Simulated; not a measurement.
# Phonon dispersion of Bi

Bi, cubic, space group Im3̄m (No. 229), with a = 3.912 Å. The phonons were computed with PBEsol by linear response on a 4 × 4 × 4 mesh of wavevectors (a plane-wave cutoff of 420 eV and 16 × 16 × 16 k-points), at the computed lattice constants.

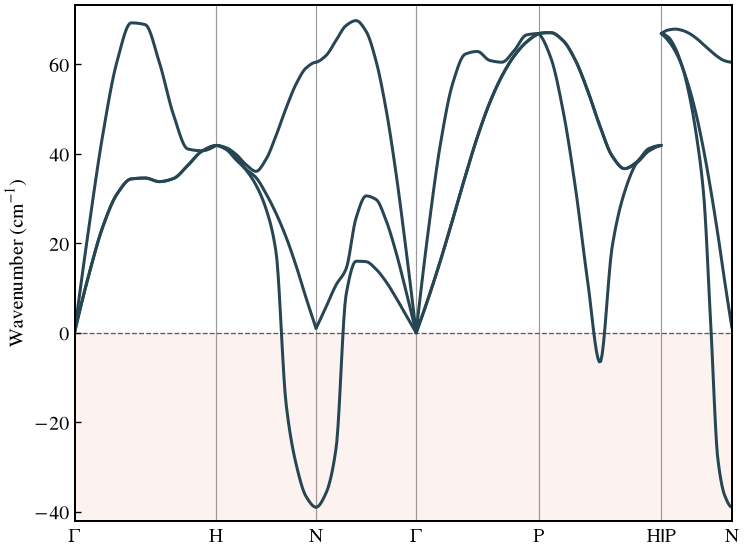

Imaginary frequencies are drawn below zero, as usual. One branch dips below zero; the softest mode has 39.0i cm⁻¹, at N. In the harmonic approximation the energy therefore falls when the atoms are displaced along that mode, so this structure of Bi isn't a minimum of the energy with PBEsol. Interpolated over the whole Brillouin zone, roughly 6 % of the modes are imaginary. Vibrations at finite temperature, which this calculation leaves out, can still hold such a structure together.

This is not the usual form of Bi, which has the space group R3̄m.

Cost of the run (DFPT phonons, PBEsol, Bi, 1 atom, k-mesh 16×16×16, cutoff 420 eV, q-mesh 4×4×4): 1.8 min of wall time on 4 threads of Arm Neoverse V2, shared host.
